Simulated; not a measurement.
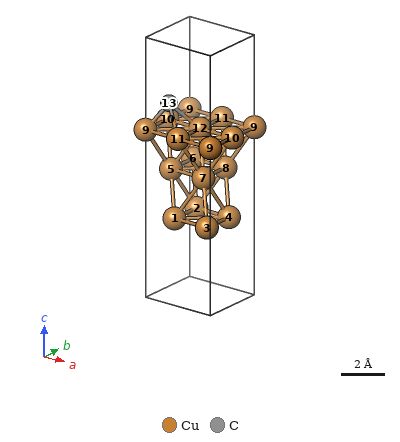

The input geometry (ball-and-stick view of the cell of the calculation, with the vacuum cut short, seen slightly off an axis; atoms are numbered from 1 in the order of the input). An atom can appear more than once, as a periodic image. Near neighbours in the periodic cell (some may lie outside the picture): Cu has 9 Cu at 2.54 to 2.57 Å; Cu has 12 Cu at 2.54 to 2.57 Å; Cu has 1 C at 1.74 to 2.29 Å and 9 Cu at 2.54 to 2.57 Å; C has 3 Cu at 1.74 to 2.29 Å.

# Geometry relaxation of Cu12C (part 1 of 2)

Cu12C (slab, 13 atoms in the cell), computed with DFT PBE, scalar-relativistic, plane waves, PAW, PAW set soft_1, no spin polarisation.

The structure derives from an entry of the Crystallography Open Database. The input holds or restrains some coordinates. Forces given for the steps count only the free coordinates. Figures and captions count atoms from 1; the log counts them from 0 in places.

### Input
```yaml
crystal:
  lattice:
    - [5.1319544695, 0.0, 0.0]
    - [-2.5659772347, 4.4444029416, 0.0]
    - [0.0, 0.0, 19.6215702048]
  atoms:
    - { symbol: Cu, position: [0.3333333333, 0.1666666667, 0.2038572835] }
    - { symbol: Cu, position: [0.3333333333, 0.6666666667, 0.2038572835] }
    - { symbol: Cu, position: [0.8333333333, 0.1666666667, 0.2038572835] }
    - { symbol: Cu, position: [0.8333333333, 0.6666666667, 0.2038572835] }
    - { symbol: Cu, position: [0.1666666667, 0.3333333333, 0.3088788019] }
    - { symbol: Cu, position: [0.1666666667, 0.8333333333, 0.3088788019] }
    - { symbol: Cu, position: [0.6666666667, 0.3333333333, 0.3088788019] }
    - { symbol: Cu, position: [0.6666666667, 0.8333333333, 0.3088788019] }
    - { symbol: Cu, position: [0.0, 0.0, 0.4139103099] }
    - { symbol: Cu, position: [0.0, 0.5, 0.4139103099] }
    - { symbol: Cu, position: [0.5, 0.0, 0.4139103099] }
    - { symbol: Cu, position: [0.5, 0.5, 0.4139103099] }
    - { symbol: C, position: [0.25, 0.1666666667, 0.4815052787] }
basis:
  ecutwfc: 420
kpoints:
  mp_grid: { grid: [6, 6, 1] }
hamiltonian:
  xc: pbe
  pseudopotentials: { kind: paw, paw: { folder: soft_1 } }
scf:
  occupations: { method: gaussian, width: 0.1 }
output:
  forces: true
  eigenvalues: true
relax:
  adjacent_minimum: "off"
  f_tol: 0.025
  max_steps: 16
  constraints:
    - { sites: [0, 1, 2, 3, 4, 5, 6, 7, 8, 9, 10, 11] }
    - { sites: [12], fix: xy }
efield:
  axis: 3
  dipole_correction: true
  ramp_width: 0.04
```

Run as:
```bash
dft run input.yaml --threads 4 --pin off --max-ram 12288MiB --backend cpu --events-out ev --progress --plain --runs-dir out
```

### What the program printed
```
Engine: dft, x86_64-unknown-linux-gnu
Pseudopotentials: kind: paw
Pseudopotential: Cu, paw, valence charge 19, recommended cutoff 420 eV (normal), [file]
Pseudopotential: C, paw, valence charge 4, recommended cutoff 420 eV (normal), [file]
Functional definition: PBE
  parameter kappa = 0.804
  parameter beta = 0.06672455060314922
  exchange = pbe_x(kappa = kappa, mu = beta*pi^2/3)
  correlation = pbe_c(beta = beta)
Crystal: 13 atoms, lattice volume = 447.538 Å³
Basis set: ecut = 420 eV, 8735 PW (Γ), exchange–correlation on 72×72×270 points (8 copies of the dense FFT grid, shifted against one another)
Bands: 140, of which v1, the nominal top of the filled ones, is band 116 counted from 1 (115 counted from 0)
Symmetry: 1 space group operations
Space group: P1 (ITA 1), of the structure as read, at distance tolerance 7.6e-5 Å
k-points: 20 of 36 (time reversal used)
Non-local potential: Cu, projectors of the file, l = 0: 3, l = 1: 2, l = 2: 3, l = 3: 1
Non-local potential: C, projectors of the file, l = 0: 2, l = 1: 2, l = 2: 1
PAW form: soft (Blöchl's): semilocal exchange-correlation on the pseudo side does not see the compensation charge
PAW one-centre angular grid: Cu, 590 points (default); XC on 64 Gauss nodes
PAW one-centre angular grid: C, 110 points (default); XC on 64 Gauss nodes
Initial density: superposition of atomic densities (neutral atoms: chi_scale 0, normalization atom)
Initial wavefunctions: pseudopotential atomic-orbital guess
Functional: x = pbe(κ = 0.804, μ = 0.2195149727645171), c = pbe(β = 0.06672455060314922)
SCF iter   1: F=—  HF=-79759.468063 eV  |F-HF|=—  |Δ(HF+E_count)|=         —  Δρ=1.68e-1  dr2=9.79e1  ethr=3.10e-3  p=0.000 e·Å  D=4.71e-5 V/Å  ΔV_dip=-0.00 eV  dr2_dipole=4.40e0  V_vac-E_F(+/−)=4.45/4.45 eV  ⟨swp⟩=7.0  Hψ=11555  notcnv=0  defer=150
efield: sawtooth ramp at fractional position 0.8227 (placed from the atoms, in the widest stretch of the axis that holds none; the zero of the levels goes with the place), width 0.0400; the density the first Hamiltonian is built on has a dipole p = 0.000 e·Å; the dipole correction subtracts the counter field D = 4.71e-5 V/Å, which shifts the + side's vacuum level by -0.00 eV against the − side's; the planar-averaged density in the ramp window peaks in size at 5.5e-5 e/Å³
preconditioner: auto → LDOS  [metal: Δε(μ)=0.011 eV  Ē_g=7.250 eV  σ=0.100 eV  W_gap=0.06  n_scr=92 (ndim 8)  ℏωp=20.5 eV  f_vac=0.609  D(μ)=7.37/eV (n_scr^D=52)  β→1.0]
SCF iter   2: F=—  HF=-79807.126881 eV  |F-HF|=—  |Δ(HF+E_count)|=    4.77e1  Δρ=2.71e-1  dr2=2.05e2  ethr=3.10e-3  p=-0.110 e·Å  D=-4.46e-2 V/Å  ΔV_dip=0.88 eV  dr2_dipole=4.09e0  V_vac-E_F(+/−)=4.39/3.52 eV  ⟨swp⟩=4.0  Hψ=8517  notcnv=0  defer=323  recentre
SCF iter   3: F=—  HF=-79747.810899 eV  |F-HF|=—  |Δ(HF+E_count)|=    5.93e1  Δρ=6.17e-2  dr2=1.69e1  ethr=3.10e-3  p=-0.086 e·Å  D=-3.49e-2 V/Å  ΔV_dip=0.69 eV  dr2_dipole=1.06e0  V_vac-E_F(+/−)=5.35/4.67 eV  ⟨swp⟩=4.0  Hψ=7290  notcnv=0  defer=330
SCF iter   4: F=—  HF=-79746.286837 eV  |F-HF|=—  |Δ(HF+E_count)|=    1.52e0  Δρ=3.10e-2  dr2=2.64e0  ethr=3.10e-3  p=-0.151 e·Å  D=-6.10e-2 V/Å  ΔV_dip=1.20 eV  dr2_dipole=8.01e-4  V_vac-E_F(+/−)=5.68/4.48 eV  ⟨swp⟩=2.0  Hψ=4646  notcnv=0  defer=336
SCF iter   5: F=—  HF=-79745.889787 eV  |F-HF|=—  |Δ(HF+E_count)|=   3.97e-1  Δρ=1.12e-2  dr2=5.29e-1  ethr=1.14e-3  p=-0.149 e·Å  D=-6.01e-2 V/Å  ΔV_dip=1.18 eV  dr2_dipole=5.70e-2  V_vac-E_F(+/−)=6.01/4.84 eV  ⟨swp⟩=2.2  Hψ=4639  notcnv=0  defer=335
SCF iter   6: F=—  HF=-79745.856765 eV  |F-HF|=—  |Δ(HF+E_count)|=   3.30e-2  Δρ=5.68e-3  dr2=9.93e-2  ethr=2.28e-4  p=-0.134 e·Å  D=-5.43e-2 V/Å  ΔV_dip=1.06 eV  dr2_dipole=5.91e-3  V_vac-E_F(+/−)=5.85/4.78 eV  ⟨swp⟩=2.0  Hψ=3914  notcnv=0  defer=335
SCF iter   7: F=—  HF=-79745.855788 eV  |F-HF|=—  |Δ(HF+E_count)|=   9.77e-4  Δρ=2.73e-3  dr2=3.14e-2  ethr=4.28e-5  p=-0.136 e·Å  D=-5.51e-2 V/Å  ΔV_dip=1.08 eV  dr2_dipole=1.91e-3  V_vac-E_F(+/−)=5.84/4.75 eV  ⟨swp⟩=2.0  Hψ=3872  notcnv=0  defer=335
SCF iter   8: F=—  HF=-79745.858502 eV  |F-HF|=—  |Δ(HF+E_count)|=   2.71e-3  Δρ=9.40e-4  dr2=2.91e-3  ethr=1.35e-5  p=-0.138 e·Å  D=-5.59e-2 V/Å  ΔV_dip=1.10 eV  dr2_dipole=5.79e-6  V_vac-E_F(+/−)=5.85/4.76 eV  ⟨swp⟩=2.0  Hψ=3866  notcnv=0  defer=335
SCF iter   9: F=—  HF=-79745.860086 eV  |F-HF|=—  |Δ(HF+E_count)|=   1.58e-3  Δρ=5.21e-4  dr2=9.18e-4  ethr=1.26e-6  p=-0.137 e·Å  D=-5.55e-2 V/Å  ΔV_dip=1.09 eV  dr2_dipole=8.99e-5  V_vac-E_F(+/−)=5.85/4.77 eV  ⟨swp⟩=2.0  Hψ=4077  notcnv=0  defer=335
SCF iter  10: F=—  HF=-79745.860694 eV  |F-HF|=—  |Δ(HF+E_count)|=   6.08e-4  Δρ=2.95e-4  dr2=2.28e-4  ethr=3.96e-7  p=-0.137 e·Å  D=-5.55e-2 V/Å  ΔV_dip=1.09 eV  dr2_dipole=2.38e-7  V_vac-E_F(+/−)=5.86/4.77 eV  ⟨swp⟩=2.0  Hψ=3774  notcnv=0  defer=335
SCF iter  11: F=—  HF=-79745.860770 eV  |F-HF|=—  |Δ(HF+E_count)|=   7.56e-5  Δρ=1.42e-4  dr2=5.89e-5  ethr=9.85e-8  p=-0.137 e·Å  D=-5.56e-2 V/Å  ΔV_dip=1.09 eV  dr2_dipole=3.48e-6  V_vac-E_F(+/−)=5.85/4.76 eV  ⟨swp⟩=2.0  Hψ=3952  notcnv=0  defer=335
SCF iter  12: F=-79745.860795 eV  HF=-79745.860796 eV  |F-HF|=3.48e-7  |Δ(HF+E_count)|=   2.57e-5  Δρ=6.15e-5  dr2=1.10e-5  ethr=6.73e-9  p=-0.137 e·Å  D=-5.56e-2 V/Å  ΔV_dip=1.09 eV  dr2_dipole=1.98e-8  V_vac-E_F(+/−)=5.85/4.76 eV  ⟨swp⟩=17.2  Hψ=15344  notcnv=0
WARN: efield: at this solve's end the planar-averaged density reaches -5.39e-5 e/Å³ inside the ramp window [0.7717, 0.9136] (bound 1e-5 e/Å³); by the running means of the window's planes the mean density over a ramp is at most 1.09e-5 e/Å³, which is held to the bound (the quickstart, § The vacuum guard, A window that rings); the window's nearer edge stands 5.69 Å from this solve's nearest atom along the axis. Its work functions, free energy, forces, stress, dipole, levels and responses can be off, and this figure does not tell by how much. A short vacuum, a low `basis.ecutwfc` or `basis.ecutrho_ratio` and negative occupations (`scf.occupations.method`) can put density there. See the manual's quickstart, § The vacuum guard
SCF 1 converged in 12 iterations: F = -79745.860795 eV  dr2 = 1.10e-5
  greatest PAW one-centre occupation: 1.000 electrons in one spin orbital (limit 2), on the Cu atom at site 9 (counted from 0), in its partial waves of l = 0
relax step   1: F+E_penalty+E_count = -79745.86079548 eV  Δ(F+E_penalty+E_count) = +0.000e0 eV  max|allowed force component| = 7.973e-1 eV/Å  Δτ_max = 0.0000 Å  (12 SCF iters, dr2 threshold 1.56e-5 eV, accepted)
Initial density: handed on by an earlier stage of this run
Initial wavefunctions: those handed on with the density
iter 1 solved again at ethr=2.32e-6 eV; its pass at ethr=3.10e-3 eV (dr2=5.39e-3 eV) is discarded
SCF iter   1: F=—  HF=-79745.873900 eV  |F-HF|=—  |Δ(HF+E_count)|=         —  Δρ=9.06e-4  dr2=5.42e-3  ethr=2.32e-6  p=-0.137 e·Å  D=-5.56e-2 V/Å  ΔV_dip=1.09 eV  dr2_dipole=3.38e-4  V_vac-E_F(+/−)=5.86/4.76 eV  ⟨swp⟩=2.0  Hψ=7927  notcnv=0  defer=272
efield: sawtooth ramp at fractional position 0.8227 (handed on by an earlier solve), width 0.0400; the density the first Hamiltonian is built on has a dipole p = -0.137 e·Å; the dipole correction subtracts the counter field D = -5.56e-2 V/Å, which shifts the + side's vacuum level by +1.09 eV against the − side's; the planar-averaged density in the ramp window peaks in size at 5.3e-5 e/Å³
preconditioner: auto → LDOS  [insulator: Δε(μ)=0.275 eV  Ē_g=8.242 eV  σ=0.100 eV  W_gap=0.83  n_scr=92 (ndim 8)  ℏωp=20.5 eV  f_vac=0.611  D(μ)=1.46/eV (n_scr^D=4)  ε∞_Penn≈7.2  β→1.0]
SCF iter   2: F=—  HF=-79745.875310 eV  |F-HF|=—  |Δ(HF+E_count)|=   1.41e-3  Δρ=1.77e-3  dr2=2.06e-2  ethr=2.32e-6  p=-0.137 e·Å  D=-5.53e-2 V/Å  ΔV_dip=1.09 eV  dr2_dipole=2.31e-3  V_vac-E_F(+/−)=5.85/4.77 eV  ⟨swp⟩=3.0  Hψ=5258  notcnv=0  defer=272
SCF iter   3: F=—  HF=-79745.873520 eV  |F-HF|=—  |Δ(HF+E_count)|=   1.79e-3  Δρ=7.33e-4  dr2=2.07e-3  ethr=2.32e-6  p=-0.132 e·Å  D=-5.34e-2 V/Å  ΔV_dip=1.05 eV  dr2_dipole=2.68e-4  V_vac-E_F(+/−)=5.82/4.77 eV  ⟨swp⟩=2.0  Hψ=4792  notcnv=0  defer=272
SCF iter   4: F=—  HF=-79745.873226 eV  |F-HF|=—  |Δ(HF+E_count)|=   2.93e-4  Δρ=1.94e-4  dr2=1.55e-4  ethr=8.92e-7  p=-0.135 e·Å  D=-5.44e-2 V/Å  ΔV_dip=1.07 eV  dr2_dipole=3.90e-6  V_vac-E_F(+/−)=5.83/4.77 eV  ⟨swp⟩=2.1  Hψ=4546  notcnv=0  defer=272
SCF iter   5: F=-79745.873176 eV  HF=-79745.873206 eV  |F-HF|=3.00e-5  |Δ(HF+E_count)|=   2.06e-5  Δρ=9.76e-5  dr2=3.06e-5  ethr=1.71e-8  p=-0.135 e·Å  D=-5.45e-2 V/Å  ΔV_dip=1.07 eV  dr2_dipole=3.54e-8  V_vac-E_F(+/−)=5.84/4.77 eV  ⟨swp⟩=10.3  Hψ=14478  notcnv=0
WARN: efield: at this solve's end the planar-averaged density reaches -5.39e-5 e/Å³ inside the ramp window [0.7717, 0.9136] (bound 1e-5 e/Å³); by the running means of the window's planes the mean density over a ramp is at most 1.09e-5 e/Å³, which is held to the bound (the quickstart, § The vacuum guard, A window that rings); the window's nearer edge stands 5.69 Å from this solve's nearest atom along the axis. Its work functions, free energy, forces, stress, dipole, levels and responses can be off, and this figure does not tell by how much. A short vacuum, a low `basis.ecutwfc` or `basis.ecutrho_ratio` and negative occupations (`scf.occupations.method`) can put density there. See the manual's quickstart, § The vacuum guard
SCF 2 converged in 5 iterations: F = -79745.873176 eV  dr2 = 3.06e-5
relax step   2: F+E_penalty+E_count = -79745.87317576 eV  Δ(F+E_penalty+E_count) = -1.238e-2 eV  max|allowed force component| = 5.323e-1 eV/Å  Δτ_max = 0.0186 Å  (5 SCF iters, dr2 threshold 3.97e-5 eV, accepted)
SCF iter   1: F=—  HF=-79745.885366 eV  |F-HF|=—  |Δ(HF+E_count)|=         —  Δρ=1.78e-3  dr2=1.95e-2  ethr=8.99e-5  p=-0.135 e·Å  D=-5.45e-2 V/Å  ΔV_dip=1.07 eV  dr2_dipole=8.46e-4  V_vac-E_F(+/−)=5.84/4.77 eV  ⟨swp⟩=2.0  Hψ=4886  notcnv=0  defer=333
efield: sawtooth ramp at fractional position 0.8227 (handed on by an earlier solve), width 0.0400; the density the first Hamiltonian is built on has a dipole p = -0.135 e·Å; the dipole correction subtracts the counter field D = -5.45e-2 V/Å, which shifts the + side's vacuum level by +1.07 eV against the − side's; the planar-averaged density in the ramp window peaks in size at 5.4e-5 e/Å³
preconditioner: auto → LDOS  [insulator: Δε(μ)=0.280 eV  Ē_g=8.263 eV  σ=0.100 eV  W_gap=0.84  n_scr=92 (ndim 8)  ℏωp=20.5 eV  f_vac=0.612  D(μ)=1.48/eV (n_scr^D=4)  ε∞_Penn≈7.1  β→1.0]
SCF iter   2: F=—  HF=-79745.890239 eV  |F-HF|=—  |Δ(HF+E_count)|=   4.87e-3  Δρ=3.35e-3  dr2=6.84e-2  ethr=8.41e-6  p=-0.131 e·Å  D=-5.32e-2 V/Å  ΔV_dip=1.04 eV  dr2_dipole=5.83e-3  V_vac-E_F(+/−)=5.82/4.78 eV  ⟨swp⟩=3.0  Hψ=6484  notcnv=0  defer=333
SCF iter   3: F=—  HF=-79745.884062 eV  |F-HF|=—  |Δ(HF+E_count)|=   6.18e-3  Δρ=1.63e-3  dr2=1.00e-2  ethr=8.41e-6  p=-0.124 e·Å  D=-5.01e-2 V/Å  ΔV_dip=0.98 eV  dr2_dipole=1.12e-3  V_vac-E_F(+/−)=5.77/4.78 eV  ⟨swp⟩=2.1  Hψ=4790  notcnv=0  defer=333
SCF iter   4: F=—  HF=-79745.882595 eV  |F-HF|=—  |Δ(HF+E_count)|=   1.47e-3  Δρ=4.50e-4  dr2=7.59e-4  ethr=4.33e-6  p=-0.129 e·Å  D=-5.20e-2 V/Å  ΔV_dip=1.02 eV  dr2_dipole=1.25e-5  V_vac-E_F(+/−)=5.80/4.78 eV  ⟨swp⟩=2.0  Hψ=3762  notcnv=0  defer=333
SCF iter   5: F=—  HF=-79745.882482 eV  |F-HF|=—  |Δ(HF+E_count)|=   1.12e-4  Δρ=1.92e-4  dr2=1.28e-4  ethr=3.27e-7  p=-0.129 e·Å  D=-5.23e-2 V/Å  ΔV_dip=1.03 eV  dr2_dipole=1.29e-6  V_vac-E_F(+/−)=5.80/4.78 eV  ⟨swp⟩=2.4  Hψ=4245  notcnv=0  defer=333
SCF iter   6: F=-79745.882470 eV  HF=-79745.882470 eV  |F-HF|=5.79e-7  |Δ(HF+E_count)|=   1.30e-5  Δρ=3.58e-5  dr2=3.82e-6  ethr=7.63e-9  p=-0.129 e·Å  D=-5.23e-2 V/Å  ΔV_dip=1.03 eV  dr2_dipole=4.38e-7  V_vac-E_F(+/−)=5.80/4.78 eV  ⟨swp⟩=11.9  Hψ=14012  notcnv=0
WARN: efield: at this solve's end the planar-averaged density reaches -5.38e-5 e/Å³ inside the ramp window [0.7717, 0.9136] (bound 1e-5 e/Å³); by the running means of the window's planes the mean density over a ramp is at most 1.09e-5 e/Å³, which is held to the bound (the quickstart, § The vacuum guard, A window that rings); the window's nearer edge stands 5.69 Å from this solve's nearest atom along the axis. Its work functions, free energy, forces, stress, dipole, levels and responses can be off, and this figure does not tell by how much. A short vacuum, a low `basis.ecutwfc` or `basis.ecutrho_ratio` and negative occupations (`scf.occupations.method`) can put density there. See the manual's quickstart, § The vacuum guard
SCF 3 converged in 6 iterations: F = -79745.882470 eV  dr2 = 3.82e-6
relax step   3: F+E_penalty+E_count = -79745.88247010 eV  Δ(F+E_penalty+E_count) = -9.294e-3 eV  max|allowed force component| = 3.520e-2 eV/Å  Δτ_max = 0.0365 Å  (6 SCF iters, dr2 threshold 1.77e-5 eV, accepted)
SCF iter   1: F=—  HF=-79745.882608 eV  |F-HF|=—  |Δ(HF+E_count)|=         —  Δρ=1.02e-4  dr2=7.61e-5  ethr=2.97e-7  p=-0.129 e·Å  D=-5.23e-2 V/Å  ΔV_dip=1.03 eV  dr2_dipole=5.18e-6  V_vac-E_F(+/−)=5.80/4.78 eV  ⟨swp⟩=2.0  Hψ=4743  notcnv=0
efield: sawtooth ramp at fractional position 0.8227 (handed on by an earlier solve), width 0.0400; the density the first Hamiltonian is built on has a dipole p = -0.129 e·Å; the dipole correction subtracts the counter field D = -5.23e-2 V/Å, which shifts the + side's vacuum level by +1.03 eV against the − side's; the planar-averaged density in the ramp window peaks in size at 5.4e-5 e/Å³
preconditioner: auto → LDOS  [insulator: Δε(μ)=0.285 eV  Ē_g=8.263 eV  σ=0.100 eV  W_gap=0.83  n_scr=92 (ndim 8)  ℏωp=20.5 eV  f_vac=0.612  D(μ)=1.47/eV (n_scr^D=4)  ε∞_Penn≈7.1  β→1.0]
SCF iter   2: F=—  HF=-79745.882532 eV  |F-HF|=—  |Δ(HF+E_count)|=   7.56e-5  Δρ=1.71e-4  dr2=2.69e-4  ethr=3.28e-8  p=-0.129 e·Å  D=-5.23e-2 V/Å  ΔV_dip=1.03 eV  dr2_dipole=3.79e-5  V_vac-E_F(+/−)=5.80/4.78 eV  ⟨swp⟩=2.8  Hψ=5319  notcnv=0  defer=5
SCF iter   3: F=—  HF=-79745.882514 eV  |F-HF|=—  |Δ(HF+E_count)|=   1.81e-5  Δρ=8.01e-5  dr2=2.81e-5  ethr=3.28e-8  p=-0.130 e·Å  D=-5.26e-2 V/Å  ΔV_dip=1.03 eV  dr2_dipole=3.84e-6  V_vac-E_F(+/−)=5.81/4.78 eV  ⟨swp⟩=2.0  Hψ=4554  notcnv=0  defer=5
SCF iter   4: F=—  HF=-79745.882511 eV  |F-HF|=—  |Δ(HF+E_count)|=   3.70e-6  Δρ=2.54e-5  dr2=3.55e-6  ethr=1.21e-8  p=-0.130 e·Å  D=-5.24e-2 V/Å  ΔV_dip=1.03 eV  dr2_dipole=5.48e-7  V_vac-E_F(+/−)=5.81/4.78 eV  ⟨swp⟩=2.2  Hψ=3789  notcnv=0  defer=5
SCF iter   5: F=—  HF=-79745.882510 eV  |F-HF|=—  |Δ(HF+E_count)|=   2.70e-7  Δρ=5.61e-6  dr2=1.86e-7  ethr=1.53e-9  p=-0.130 e·Å  D=-5.24e-2 V/Å  ΔV_dip=1.03 eV  dr2_dipole=3.08e-8  V_vac-E_F(+/−)=5.81/4.78 eV  ⟨swp⟩=2.0  Hψ=3817  notcnv=0  defer=5
SCF iter   6: F=-79745.882510 eV  HF=-79745.882510 eV  |F-HF|=4.43e-8  |Δ(HF+E_count)|=   1.44e-8  Δρ=2.27e-6  dr2=1.53e-8  ethr=4.31e-11  p=-0.130 e·Å  D=-5.24e-2 V/Å  ΔV_dip=1.03 eV  dr2_dipole=1.37e-13  V_vac-E_F(+/−)=5.81/4.78 eV  ⟨swp⟩=9.3  Hψ=10950  notcnv=0
WARN: efield: at this solve's end the planar-averaged density reaches -5.38e-5 e/Å³ inside the ramp window [0.7717, 0.9136] (bound 1e-5 e/Å³); by the running means of the window's planes the mean density over a ramp is at most 1.09e-5 e/Å³, which is held to the bound (the quickstart, § The vacuum guard, A window that rings); the window's nearer edge stands 5.69 Å from this solve's nearest atom along the axis. Its work functions, free energy, forces, stress, dipole, levels and responses can be off, and this figure does not tell by how much. A short vacuum, a low `basis.ecutwfc` or `basis.ecutrho_ratio` and negative occupations (`scf.occupations.method`) can put density there. See the manual's quickstart, § The vacuum guard
SCF 4 converged in 6 iterations: F = -79745.882510 eV  dr2 = 1.53e-8
relax step   4: F+E_penalty+E_count = -79745.88251032 eV  Δ(F+E_penalty+E_count) = -4.022e-5 eV  max|allowed force component| = 6.820e-4 eV/Å  Δτ_max = 0.0022 Å  (6 SCF iters, accepted)
```

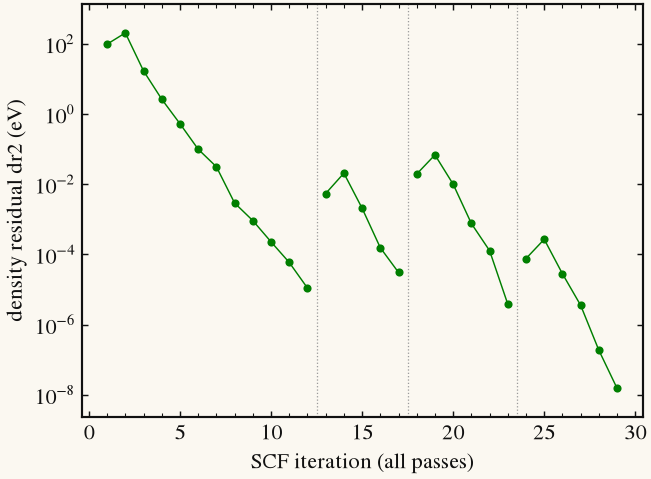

Convergence of the self-consistent field: density residual dr2 against the SCF iteration. The dotted lines part the SCF passes of the relaxation: geometry steps, rejected trials and re-solves on a re-selected basis. The passes take 12, 5, 6 and 6 iterations.

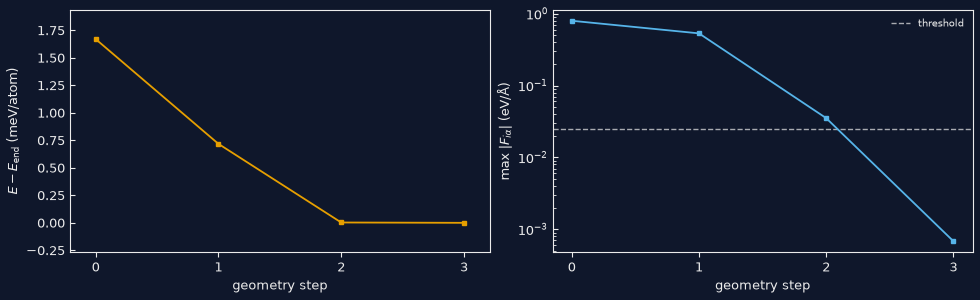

Progress of the restrained relaxation, step by step (the first geometry is step 0 here and step 1 in the log).

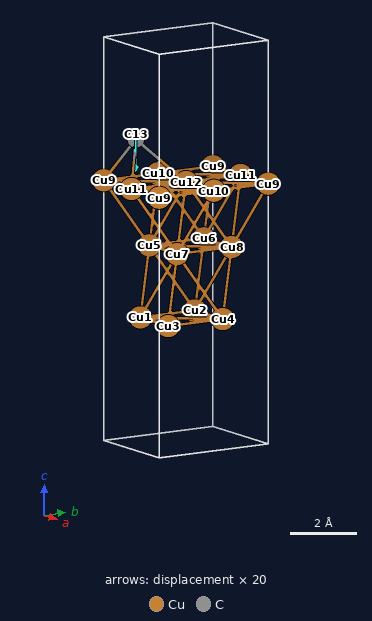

The starting structure with the displacements as teal arrows, magnified 20 times (ball-and-stick view of the cell of the calculation, with the vacuum cut short, seen slightly off an axis). The energy falls by 1.7 meV per atom in 3 geometry steps. The largest force component goes from 0.8 to 0.00068 eV/Å. C13 moves most: 0.053 Å. Cu stays in place. The cell stays as it was. Among the contacts that change: Cu9–C13 1.743 → 1.703 Å, Cu12–C13 2.034 → 2.000 Å, Cu11–C13 2.288 → 2.258 Å. Among the angles that change: Cu9–C13–Cu12 85.2° → 87.3°. (Atoms are counted from 1 in the order of the input.)

Time and hardware: the PBE relaxation behind this (13 atoms in its input) took 2.1 min on 4 threads of Intel Xeon Platinum 8259CL (Skylake/Cascade Lake), with a peak memory of 2 GiB. The host was shared with other jobs. The program was a development build.
